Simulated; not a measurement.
# AgBr (Fm-3m): phonons at finite temperature, part 2 of 2

Aim: the vibrations and stability of AgBr with thermal and zero-point motion included.

DFT LDA, scalar-relativistic, plane waves, PAW; PAW set soft_1.

So far. Step 2 (A first coarse run): The start is under -4.2 GPa at this level and looks like an insulator or semiconductor on this mesh. Step 4 (Tight relaxation): The residual pressure is -8.7e-5 GPa, small enough for phonons. The relaxed cell has a = 5.584 Å (conventional setting).

The database entry behind the starting cell differs from later determinations by our own check (about 0.6 % short of the room-temperature cell), so it need not match the best structure at ambient conditions.

### 5. Sampling the crystal at temperature

Displacements are drawn from a Gaussian whose width depends on temperature, the forces on them update the Gaussian until it is self-consistent, and the free energy's curvature decides stability.

The input, input.yaml:

```yaml
crystal:
  lattice:
    - [0.0, 2.7921184962, 2.7921184962]
    - [2.7921184962, 0.0, 2.7921184962]
    - [2.7921184962, 2.7921184962, 0.0]
  atoms:
    - { symbol: Ag, position: [0.0, 0.0, 0.0] }
    - { symbol: Br, position: [0.5, 0.5, 0.5] }
kpoints:
  mp_grid: { grid: [6, 6, 6] }
hamiltonian:
  xc: lda
  pseudopotentials: { kind: paw, paw: { folder: soft_1 }, xc_functional: pbe }
scf:
  occupations: { method: fixed }
  lower_state_search: "off"
output:
  stress: true
  eigenvalues: true
phonons:
  method: fd
  dielectric: false
  supercell: [2, 2, 2]
  temperatures: { t_max: 1000, t_step: 50 }
  qpath:
    path:
      - [[0.0, 0.0, 0.0], [0.5, 0.0, 0.5], [0.625, 0.25, 0.625]]
      - [[0.375, 0.375, 0.75], [0.0, 0.0, 0.0], [0.5, 0.5, 0.5], [0.5, 0.25, 0.75], [0.5, 0.0, 0.5]]
    npoints: 10
  self_consistent:
    temperatures: [100.0, 300.0]
    max_frames: 96
    max_frequency_error: 3.0
```

Run with:

```sh
$ dft run input.yaml --threads 8 --pin off --max-ram 16384MiB --backend cpu --events-out ev --progress --plain --runs-dir out
```

Numbers of over 12 decimals in the logs are rounded to 6 here.

Output:

```text
[...]
Crystal: 16 atoms, lattice volume = 348.274 Å³
Basis set: ecut = 420 eV, 6855 PW (Γ)
Bands: 125, of which v1, the nominal top of the filled ones, is band 104 counted from 1 (103 counted from 0)
Symmetry: 384 space group operations
k-points: 4 of 27
[...]
SCF iter   1: F=—  HF=-81220.229083 eV  |F-HF|=—  |Δ(HF+E_count)|=         —  Δρ=3.19e-8  dr2=2.77e-12  ethr=1.00e-12  ⟨swp⟩=3.0  Hψ=1260  notcnv=0
[...]
SCF iter   2: F=-81220.229083 eV  HF=-81220.229083 eV  |F-HF|=0.00e0  |Δ(HF+E_count)|=  1.46e-11  Δρ=1.01e-8  dr2=1.56e-13  ethr=1.00e-12  ⟨swp⟩=3.0  Hψ=1128  notcnv=0
SCF 1 converged in 2 iterations: F = -81220.229083 eV  dr2 = 1.56e-13
[...]
Symmetry: 8 space group operations
k-points: 6 of 27 (time reversal used)
[...]
SCF iter   7: F=-81220.229076 eV  HF=-81220.229076 eV  |F-HF|=1.46e-11  |Δ(HF+E_count)|=  1.46e-11  Δρ=3.82e-8  dr2=5.06e-12  ethr=1.00e-12  ⟨swp⟩=5.0  Hψ=3028  notcnv=0
SCF 2 converged in 7 iterations: F = -81220.229076 eV  dr2 = 5.06e-12
[...]
SCF iter   7: F=-81220.229075 eV  HF=-81220.229075 eV  |F-HF|=2.91e-11  |Δ(HF+E_count)|=  2.91e-11  Δρ=2.22e-8  dr2=1.41e-12  ethr=1.00e-12  ⟨swp⟩=5.0  Hψ=3012  notcnv=0
SCF 3 converged in 7 iterations: F = -81220.229075 eV  dr2 = 1.41e-12
[...]
── the supercell at rest and the probe, ahead of the frames of phonons at temperature ──
Symmetry: 1 space group operations
k-points: 14 of 27 (time reversal used)
[...]
SCF iter   1: F=—  HF=-81222.517995 eV  |F-HF|=—  |Δ(HF+E_count)|=         —  Δρ=3.81e-2  dr2=7.04e0  ethr=3.10e-3  ⟨swp⟩=4.9  Hψ=4921  notcnv=0  defer=208
[...]
SCF iter  10: F=-81220.229083 eV  HF=-81220.229083 eV  |F-HF|=4.37e-11  |Δ(HF+E_count)|=  2.18e-10  Δρ=1.98e-7  dr2=1.06e-10  ethr=1.00e-12  ⟨swp⟩=3.0  Hψ=4718  notcnv=0
SCF 1 converged in 10 iterations: F = -81220.229083 eV  dr2 = 1.06e-10
SCF iter   1: F=—  HF=-81222.517151 eV  |F-HF|=—  |Δ(HF+E_count)|=         —  Δρ=3.81e-2  dr2=7.04e0  ethr=3.10e-3  ⟨swp⟩=4.9  Hψ=4923  notcnv=0  defer=209
[...]
SCF iter  10: F=-81220.228491 eV  HF=-81220.228491 eV  |F-HF|=2.91e-11  |Δ(HF+E_count)|=  5.82e-11  Δρ=1.73e-7  dr2=8.50e-11  ethr=1.00e-12  ⟨swp⟩=3.0  Hψ=4718  notcnv=0
SCF 2 converged in 10 iterations: F = -81220.228491 eV  dr2 = 8.50e-11
[...]
── population 1 of phonons at temperature: 8 frames at 300 K, the first ──
── frame 1/8 of population 1 ──
[...]
SCF iter   1: F=—  HF=-81221.492637 eV  |F-HF|=—  |Δ(HF+E_count)|=         —  Δρ=3.75e-2  dr2=7.34e0  ethr=3.10e-3  ⟨swp⟩=4.9  Hψ=4916  notcnv=0  defer=239
[...]
SCF iter  11: F=-81219.167005 eV  HF=-81219.167005 eV  |F-HF|=2.33e-10  |Δ(HF+E_count)|=  9.90e-10  Δρ=3.82e-7  dr2=6.31e-10  ethr=1.00e-12  ⟨swp⟩=4.0  Hψ=5328  notcnv=0
SCF 1 converged in 11 iterations: F = -81219.167005 eV  dr2 = 6.31e-10
[...]
── frame 2/8 of population 1 ──
[...]
SCF 1 converged in 11 iterations: F = -81219.428045 eV  dr2 = 6.55e-10
[...]
── frame 3/8 of population 1 ──
[...]
SCF 1 converged in 11 iterations: F = -81219.461056 eV  dr2 = 4.68e-10
── frame 4/8 of population 1 ──
[...]
SCF 1 converged in 11 iterations: F = -81219.536377 eV  dr2 = 5.24e-10
── frame 6/8 of population 4 ──
[...]
SCF 1 converged in 11 iterations: F = -81219.476208 eV  dr2 = 6.87e-10
── frame 7/8 of population 4 ──
SCF iter   1: F=—  HF=-81222.066683 eV  |F-HF|=—  |Δ(HF+E_count)|=         —  Δρ=3.89e-2  dr2=9.77e0  ethr=3.10e-3  ⟨swp⟩=4.9  Hψ=4906  notcnv=0  defer=249
[...]
SCF iter  11: F=-81219.178650 eV  HF=-81219.178650 eV  |F-HF|=1.03e-9  |Δ(HF+E_count)|=  3.35e-10  Δρ=6.27e-7  dr2=1.21e-9  ethr=1.00e-12  ⟨swp⟩=4.0  Hψ=5661  notcnv=0
SCF 1 converged in 11 iterations: F = -81219.178650 eV  dr2 = 1.21e-9
── frame 8/8 of population 4 ──
SCF iter   1: F=—  HF=-81221.827439 eV  |F-HF|=—  |Δ(HF+E_count)|=         —  Δρ=3.80e-2  dr2=8.04e0  ethr=3.10e-3  ⟨swp⟩=4.9  Hψ=4906  notcnv=0  defer=255
[...]
SCF iter  11: F=-81219.307359 eV  HF=-81219.307359 eV  |F-HF|=2.18e-10  |Δ(HF+E_count)|=   1.12e-9  Δρ=3.69e-7  dr2=6.77e-10  ethr=1.00e-12  ⟨swp⟩=4.0  Hψ=5711  notcnv=0
SCF 1 converged in 11 iterations: F = -81219.307359 eV  dr2 = 6.77e-10
── population 5 of phonons at temperature: 3 frames at 300 K, configurations of the path integral where the fitted surface is uncertain ──
── frame 1/3 of population 5 ──
[...]
SCF iter   1: F=—  HF=-81222.980588 eV  |F-HF|=—  |Δ(HF+E_count)|=         —  Δρ=4.00e-2  dr2=1.20e1  ethr=3.10e-3  ⟨swp⟩=4.9  Hψ=5561  notcnv=0  defer=253
[...]
SCF iter  11: F=-81219.565294 eV  HF=-81219.565294 eV  |F-HF|=4.07e-10  |Δ(HF+E_count)|=   2.94e-9  Δρ=5.34e-7  dr2=1.19e-9  ethr=1.00e-12  ⟨swp⟩=2.4  Hψ=5906  notcnv=0
SCF 1 converged in 11 iterations: F = -81219.565294 eV  dr2 = 1.19e-9
── frame 2/3 of population 5 ──
SCF iter   1: F=—  HF=-81222.471363 eV  |F-HF|=—  |Δ(HF+E_count)|=         —  Δρ=3.88e-2  dr2=1.04e1  ethr=3.10e-3  ⟨swp⟩=4.9  Hψ=5223  notcnv=0  defer=256
[...]
SCF iter  11: F=-81219.420207 eV  HF=-81219.420207 eV  |F-HF|=4.07e-10  |Δ(HF+E_count)|=   4.80e-9  Δρ=5.62e-7  dr2=1.59e-9  ethr=1.00e-12  ⟨swp⟩=2.1  Hψ=6166  notcnv=0
SCF 1 converged in 11 iterations: F = -81219.420207 eV  dr2 = 1.59e-9
── frame 3/3 of population 5 ──
SCF iter   1: F=—  HF=-81222.858299 eV  |F-HF|=—  |Δ(HF+E_count)|=         —  Δρ=4.09e-2  dr2=1.28e1  ethr=3.10e-3  ⟨swp⟩=4.9  Hψ=5512  notcnv=0  defer=255
[...]
SCF iter  11: F=-81219.239225 eV  HF=-81219.239225 eV  |F-HF|=4.51e-10  |Δ(HF+E_count)|=   2.71e-9  Δρ=5.06e-7  dr2=1.15e-9  ethr=1.00e-12  ⟨swp⟩=2.4  Hψ=6082  notcnv=0
SCF 1 converged in 11 iterations: F = -81219.239225 eV  dr2 = 1.15e-9
SCF converged after 11 iterations
Free energy (F): -81219.239225 eV
[...]
Internal energy: -81219.239225 eV  (E = F + TS)
E sigma→0 (E₀):  -81219.239225 eV
Fermi energy:    9.259265 eV
[...]
--- Forces (eV/Å), atoms counted from 1 ---
  atom   1  Ag     1.02706989    -0.71910678     0.01514774
  atom   2  Br     0.34490956     0.36837318     0.00943956
  atom   3  Ag    -0.25647117     0.29475817    -0.30147637
  atom   4  Br    -0.30222599    -0.22635477    -0.14414616
  atom   5  Ag    -0.07598717    -0.45650195     0.12705301
  atom   6  Br    -0.37592618    -0.55799489     0.24424168
  atom   7  Ag    -0.03074575     0.14564579    -0.25242772
  atom   8  Br     0.38638513     0.39079485     0.32205018
  atom   9  Ag    -0.39898837     0.26027018     0.03599177
  atom  10  Br     0.25369253     0.15223525     0.07593581
  atom  11  Ag     0.07488299     0.06800164    -0.16005970
  atom  12  Br     0.23005377     0.01705780     0.14650257
  atom  13  Ag    -0.91718015     0.84746639    -0.05535826
  atom  14  Br    -0.03308081    -0.15656763     0.02642943
  atom  15  Ag    -0.05647179    -0.40225881    -0.02067352
  atom  16  Br     0.13008228    -0.02581668    -0.06865213
  max |Σ_I F_I| component: 2.10e-6 eV/Å
--- Stress (GPa, compression-positive) ---
        1.328116       0.121390       0.355704
        0.121390       0.964073       0.806518
        0.355704       0.806518      -0.300876
  P = ⅓ Tr σ = 0.6638 GPa (6.638 kbar)
--- Phonons: 2 displaced members + reference (amplitude 0.0025 Å, Σ member SCF iterations 14) ---
  symmetry images taken by strict's conditions (phonons.symmetry_images: auto; settled by no image being taken that strict refuses); asymmetry of the core-correction force 9.6e-14 eV/Å at the most on a site, 7.6e-13 eV/Å summed over every site of the supercell
  ASR residual: 9.075e-4 → 0.000e0 eV/Å²; symmetrization residual: 4.687e-5 eV/Å²
  largest component of a force at the reference: 1.0e-28 eV/Å
  ASR residual per site (eV/Å²): 9.08e-4 1.97e-5
  Γ frequencies (cm⁻¹): 0.00 0.00 0.00 96.46 96.46 96.46
  density of states and harmonic sums: on the 2×2×2 q-mesh (no non-analytic term)
  zero-point energy: 0.028452 eV/cell   skipped modes (ω ≤ 0): 3   left out of the sums: 6.25e-2 of the cell's modes: C_V's classical limit lies that fraction below 3 k_B per atom; for a crystal, a wire or a layer, F and S can be off by more, and a phonons.interpolated_qmesh denser along its periods is the remedy for the sampling
--- Phonons at temperature: the self-consistent harmonic approximation ---
  24 frames of 16 atoms (2×2×2 cells), in populations of 8, 8 at 300 K and 8 at 100 K: nothing lacks frames
  at 100 K
    the largest error of a frequency is 0.14 times what was asked for; the fitted model misses 3.9 % of the forces, every mode counted alike and far frames for less, of frames that it was not fitted to; the frames count as 7.9 of this Gaussian
    softest of the free energy's second derivatives: 29.64 ± 0.16 cm⁻¹ at q 0.5000 0.0000 0.5000; not told ahead of this temperature's last population
    the crystal stands in this phase at this temperature, as far as these wave vectors tell
    the ions' mean positions are those at rest
    free energy -10152.521799 ± 0.000046 eV a cell, of which vibrations 0.006836; entropy 45.692 ± 0.053 J/(mol·K) of cells
      by the supercell's own 45 modes alone, which lack the rigid motions: not to be laid beside figures on a mesh. There are none: the force constants hold no dipole–dipole term between the supercell's wave vectors
      the supercell's own free energy is the best Gaussian's, an upper bound on the crystal's: what lies beyond it on the fitted surface stands below, to be added
    pressure 0.5369 ± 0.0340 GPa; at rest 0.0386, so that the ions' motion makes +0.4983
      stress (GPa, positive in compression): xx 0.5369 ± 0.0340, yy 0.5369 ± 0.0340, zz 0.5369 ± 0.0340, yz 0.0000 ± 0.0000, xz 0.0000 ± 0.0000, xy -0.0000 ± 0.0000
[...]
beyond the Gaussian, in the hollow that it stands in and those that the ions reach from there, by exact statistics on the surface that is fitted to the frames (rings of 6 beads):
      free energy -0.001105 ± 0.000061 eV a cell
      leaving out a pair of frames, or group of many, changes the fitted energy by up to 0.03 k_B T, T the rings' temperature (one standard deviation); of these ± those of the frequencies lack the bias that few frames leave, and those of the mean squares the mean places' part of it
      pressure +0.0485 ± 0.0161 GPa; with it, by the rings' own mean, 0.5854 ± 0.0364, so that the ions' motion makes +0.5467: by the supercell's own 45 modes alone, as the Gaussian's
      mean square displacement, over the three axes, of site 1 from 0, Br, the most changed: 0.02477 ± 0.00020 Å², of which +0.00283 beyond the Gaussian's
      softest frequency by how far the rings' centres move (above zero always: no sign of whether the crystal stands): 29.39 ± 0.11 cm⁻¹ at q 0.5000 0.5000 0.0000
    frequencies (cm⁻¹; below zero: imaginary; ±: error) of the harmonic crystal, of the Gaussian, of the free energy's second derivatives, each in its own ascending order
      q 0.0000 0.0000 0.0000
            96.46      102.14 ±  0.23       94.29 ±  0.41
            96.46      102.14 ±  0.23       94.29 ±  0.41
            96.46      102.14 ±  0.23       94.29 ±  0.41
      q 0.0000 0.0000 0.5000, and 3 like it
            38.32       54.50 ±  0.17       48.87 ±  0.30
            38.32       54.50 ±  0.17       48.87 ±  0.30
            72.76       75.00 ±  0.13       69.23 ±  0.24
            72.76       75.00 ±  0.13       69.23 ±  0.24
           104.26      104.37 ±  0.24       99.14 ±  0.34
           142.68      145.50 ±  0.50      142.96 ±  0.52
      q 0.0000 0.5000 0.5000, and 2 like it
            31.13       30.42 ±  0.14       29.64 ±  0.16
            31.13       30.42 ±  0.14       29.64 ±  0.16
            49.91       48.14 ±  0.33       46.99 ±  0.33
           121.61      126.94 ±  0.19      120.69 ±  0.32
           121.61      126.94 ±  0.19      120.69 ±  0.32
           146.56      151.54 ±  0.62      146.38 ±  0.70
  at 300 K
[...]
the ions' mean positions are those at rest
[...]
pressure 1.0995 ± 0.0990 GPa; at rest 0.0386, so that the ions' motion makes +1.0609
[...]
in doubt beyond its ±: 0.29 ± 0.13 % of the trajectories left the reach of the fitted surface, and 0.00 % of the rings stand where its energy is uncertain
      11 configuration(s) of the rings are solved and fitted beside the frames
      free energy -0.006493 ± 0.006481 eV a cell
[...]
q 0.0000 0.0000 0.0000
            96.46      106.67 ±  0.56       90.53 ±  1.75
            96.46      106.67 ±  0.56       90.53 ±  1.75
            96.46      106.67 ±  0.56       90.53 ±  1.75
      q 0.0000 0.0000 0.5000, and 3 like it
            38.32       65.27 ±  0.50       51.09 ±  1.64
            38.32       65.27 ±  0.50       51.09 ±  1.64
            72.76       76.76 ±  0.34       65.01 ±  1.20
            72.76       76.76 ±  0.34       65.01 ±  1.20
           104.26      103.49 ±  0.35       92.27 ±  1.16
           142.68      148.42 ±  1.04      141.32 ±  1.49
      q 0.0000 0.5000 0.5000, and 2 like it
            31.13       28.47 ±  0.65       26.55 ±  0.84
            31.13       28.47 ±  0.65       26.55 ±  0.84
            49.91       44.15 ±  0.60       41.34 ±  0.77
           121.61      131.53 ±  0.54      118.82 ±  1.40
           121.61      131.53 ±  0.54      118.82 ±  1.40
           146.56      155.47 ±  0.53      145.08 ±  1.37
```

Elapsed: 7.4 min, on 8 threads of Arm Neoverse V1, shared host; peak memory 1.8 GiB; 57 min of CPU time.

This step gave:

- point group: m-3m
- frames solved: 35
- pressure of the lattice at rest: 0.03861 GPa

100 K; each column in its own order of rank; one wavevector of each set of like ones; translations left out; no LO-TO term. Modes at 100K, by row:

| q1 | q2 | q3 | rank | harmonic (cm⁻¹) | gaussian (cm⁻¹) | gaussian error (cm⁻¹) | hessian (cm⁻¹) | hessian error (cm⁻¹) | path integral (cm⁻¹) | path integral error (cm⁻¹) |
| --- | --- | --- | --- | --- | --- | --- | --- | --- | --- | --- |
| 0 | 0 | 0 | 1 | 96.5 | 102.1 | 0.2 | 94.3 | 0.4 | 94 | 0.5 |
| 0 | 0 | 0 | 2 | 96.5 | 102.1 | 0.2 | 94.3 | 0.4 | 94 | 0.5 |
| 0 | 0 | 0 | 3 | 96.5 | 102.1 | 0.2 | 94.3 | 0.4 | 94 | 0.5 |
| 0 | 0 | 0.5 | 1 | 38.3 | 54.5 | 0.2 | 48.9 | 0.3 | 49.2 | 0.2 |
| 0 | 0 | 0.5 | 2 | 38.3 | 54.5 | 0.2 | 48.9 | 0.3 | 49.2 | 0.2 |
| 0 | 0 | 0.5 | 3 | 72.8 | 75 | 0.1 | 69.2 | 0.2 | 68.2 | 0.2 |
| 0 | 0 | 0.5 | 4 | 72.8 | 75 | 0.1 | 69.2 | 0.2 | 68.2 | 0.2 |
| 0 | 0 | 0.5 | 5 | 104.3 | 104.4 | 0.2 | 99.1 | 0.3 | 98 | 0.4 |
| 0 | 0 | 0.5 | 6 | 142.7 | 145.5 | 0.5 | 143 | 0.5 | 142.9 | 0.6 |
| 0 | 0.5 | 0.5 | 1 | 31.1 | 30.4 | 0.1 | 29.6 | 0.2 | 29.4 | 0.1 |
| 0 | 0.5 | 0.5 | 2 | 31.1 | 30.4 | 0.1 | 29.6 | 0.2 | 29.4 | 0.1 |
| 0 | 0.5 | 0.5 | 3 | 49.9 | 48.1 | 0.3 | 47 | 0.3 | 46.4 | 0.3 |
| 0 | 0.5 | 0.5 | 4 | 121.6 | 126.9 | 0.2 | 120.7 | 0.3 | 119.9 | 0.4 |
| 0 | 0.5 | 0.5 | 5 | 121.6 | 126.9 | 0.2 | 120.7 | 0.3 | 119.9 | 0.4 |
| 0 | 0.5 | 0.5 | 6 | 146.6 | 151.5 | 0.6 | 146.4 | 0.7 | 145.6 | 0.6 |

300 K; each column in its own order of rank; one wavevector of each set of like ones; translations left out; no LO-TO term. Modes at 300K, by row:

| q1 | q2 | q3 | rank | harmonic (cm⁻¹) | gaussian (cm⁻¹) | gaussian error (cm⁻¹) | hessian (cm⁻¹) | hessian error (cm⁻¹) | path integral (cm⁻¹) | path integral error (cm⁻¹) |
| --- | --- | --- | --- | --- | --- | --- | --- | --- | --- | --- |
| 0 | 0 | 0 | 1 | 96.5 | 106.7 | 0.6 | 90.5 | 1.8 | 83.4 | 3.6 |
| 0 | 0 | 0 | 2 | 96.5 | 106.7 | 0.6 | 90.5 | 1.8 | 83.4 | 3.6 |
| 0 | 0 | 0 | 3 | 96.5 | 106.7 | 0.6 | 90.5 | 1.8 | 83.4 | 3.6 |
| 0 | 0 | 0.5 | 1 | 38.3 | 65.3 | 0.5 | 51.1 | 1.6 | 51 | 0.9 |
| 0 | 0 | 0.5 | 2 | 38.3 | 65.3 | 0.5 | 51.1 | 1.6 | 51 | 0.9 |
| 0 | 0 | 0.5 | 3 | 72.8 | 76.8 | 0.3 | 65 | 1.2 | 58.5 | 2.1 |
| 0 | 0 | 0.5 | 4 | 72.8 | 76.8 | 0.3 | 65 | 1.2 | 58.5 | 2.1 |
| 0 | 0 | 0.5 | 5 | 104.3 | 103.5 | 0.4 | 92.3 | 1.2 | 82.7 | 1.4 |
| 0 | 0 | 0.5 | 6 | 142.7 | 148.4 | 1 | 141.3 | 1.5 | 138.9 | 1.1 |
| 0 | 0.5 | 0.5 | 1 | 31.1 | 28.5 | 0.6 | 26.6 | 0.8 | 23.2 | 0.5 |
| 0 | 0.5 | 0.5 | 2 | 31.1 | 28.5 | 0.6 | 26.6 | 0.8 | 23.2 | 0.5 |
| 0 | 0.5 | 0.5 | 3 | 49.9 | 44.1 | 0.6 | 41.3 | 0.8 | 34.3 | 1.2 |
| 0 | 0.5 | 0.5 | 4 | 121.6 | 131.5 | 0.5 | 118.8 | 1.4 | 113.5 | 1.6 |
| 0 | 0.5 | 0.5 | 5 | 121.6 | 131.5 | 0.5 | 118.8 | 1.4 | 113.5 | 1.6 |
| 0 | 0.5 | 0.5 | 6 | 146.6 | 155.5 | 0.5 | 145.1 | 1.4 | 142.2 | 1.6 |

By temperature, by row:

| T (K) | verdict | pressure (GPa) | error (GPa) | vibrational free energy (eV/cell) | entropy (J/mol-cell/K) | free energy beyond the Gaussian (eV/cell) | mean-square displacement of the first Ag, sum over three axes, rings (Å²) | rings doubtful |
| --- | --- | --- | --- | --- | --- | --- | --- | --- |
| 100 | stable | 0.5369 | 0.034 | 0.006836 | 45.69 | -0.0011 | 0.02413 | false |
| 300 | stable | 1.1 | 0.099 | -0.1445 | 92.62 | -0.00649 | 0.1115 | true |

Table of lowest frequency on the supercell's wavevectors (translations apart) by temperature:

| temperature (K) | harmonic (cm⁻¹) | gaussian (cm⁻¹) | hessian (cm⁻¹) | path integral (cm⁻¹) |
| --- | --- | --- | --- | --- |
| 100.0 | 31.1 | 30.4 | 29.6 | 29.4 |
| 300.0 | 31.1 | 28.5 | 26.6 | 23.2 |

Free-energy Hessian at 300 K, interpolated by phonopy, no LO-TO term. Phonon branches along the path, in cm⁻¹:

| point | branch 1 | branch 2 | branch 3 | branch 4 | branch 5 | branch 6 |
| --- | --- | --- | --- | --- | --- | --- |
| Γ | 0 | 0 | 0 | 90 | 90 | 90 |
| X | 27 | 27 | 41 | 119 | 119 | 145 |
| U | 33 | 40 | 60 | 103 | 124 | 136 |
| jump to K | 33 | 40 | 60 | 103 | 124 | 136 |
| Γ | 0 | 0 | 0 | 90 | 90 | 90 |
| L | 51 | 51 | 65 | 65 | 92 | 141 |
| W | 37 | 37 | 69 | 99 | 130 | 130 |
| X | 27 | 27 | 41 | 119 | 119 | 145 |

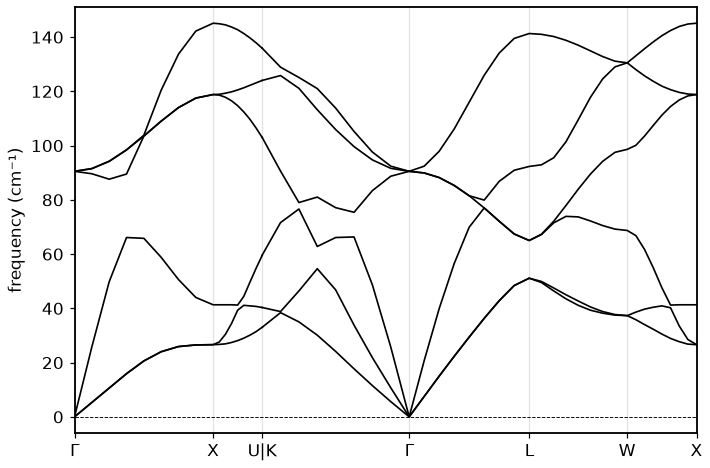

Phonon branches along the path.

On this path the spectrum ends at 145 cm⁻¹ (at X). No branch goes imaginary on this path.

### 6. Outcome

* 100 K: stable; softest mode 29.6 cm⁻¹ (harmonic 31.1); pressure 0.537 GPa
* 300 K: stable; softest mode 26.6 cm⁻¹ (harmonic 31.1); pressure 1.1 GPa

What this shows: At fixed cell AgBr is judged stable at 100 K and stable at 300 K. The crystal is harmonically stable on these wavevectors; at fixed cell its lowest frequency is 31.1 cm⁻¹ in the harmonic picture and 26.6 cm⁻¹ from the free energy at 300 K. At 300 K the largest relative shift among harmonically stable modes above 20 cm⁻¹ that exceeds three times its error is at q = (0, 0, 0.5): 38.3 cm⁻¹ becomes 51.1 ± 1.6 cm⁻¹, matching modes by rank. The pressure column includes 0.039 GPa of the lattice at rest on the supercell's coarser k-mesh; in the Gaussian the ions' motion adds +1.06 GPa at 300 K, from the supercell's own modes alone. The cell is held fixed, the 16-atom supercell samples only its own wavevectors, and LO–TO splitting and linewidths are not included; the verdicts are statistical. The program marks its path-integral figures as doubtful at some temperatures. The PAW files were made for PBE and are used here under another functional, for which the program regenerates the frozen cores. The cell of these runs is 8 % smaller in volume than the database cell; frequencies and all that rests on them shift with it.

[Logs are printed without paths, hosts, clocks, repeated set-up lines and the standing remarks that a program may print on its own settings, such as how far it seeks lower states.]

[Hosts, paths, dates, database ids (printed as entryN), source tags and the programs' standing remarks are cut or masked in the printed files.]

[A step with changed settings may run another functional than the one named; its input shows which.]
